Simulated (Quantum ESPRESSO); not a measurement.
# Vibrational modes of ZnO

Zincite (ZnO), hexagonal, space group P6₃mc (No. 186). The arrows show how the atoms move in three of the vibrations at the zone centre; half a period later all arrows turn round. Modes computed with LDA in Quantum ESPRESSO (a plane-wave cutoff of 1143 eV and 9 × 9 × 6 k-points), at the computed lattice constants.

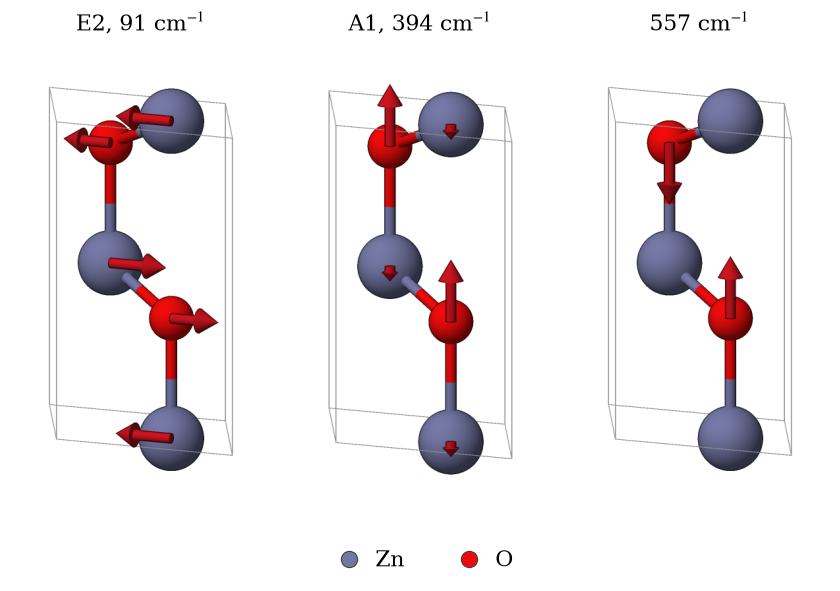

- The E2 mode at 91 cm⁻¹ is twofold, so the motion can also point elsewhere; in it Zn has 85 % of the kinetic energy. It is seen in Raman scattering.
- The A1 mode at 394 cm⁻¹: O has 80 % of the kinetic energy. It is active in infrared absorption and Raman scattering.
- The mode at 557 cm⁻¹: O has 98 % of the kinetic energy.
- The electric field that a polar vibration sets up near the zone centre splits off a longitudinal mode at a higher frequency, which isn't drawn here.

Wall times in the study that this comes from, which may hold more runs than are used here (LDA, ZnO, 4 atoms, k-mesh 9×9×6, cutoff 84 Ry), on shared hosts:

| program | run | hardware | wall time |
| --- | --- | --- | --- |
| Quantum ESPRESSO's pw.x | SCF | 4 MPI ranks of Arm Neoverse V2 | 25 s |
| Quantum ESPRESSO's ph.x | phonons by linear response | 4 MPI ranks of Arm Neoverse V2 | 46 min |
| Quantum ESPRESSO's dynmat.x | zone-centre modes, IR and Raman | 1 thread of Arm Neoverse V2 | 0.47 s |

Each time is that of one step. Some steps read the files of earlier runs, which need not all be listed here.

[This study's Quantum ESPRESSO runs used a patched development version (8.0dev).]
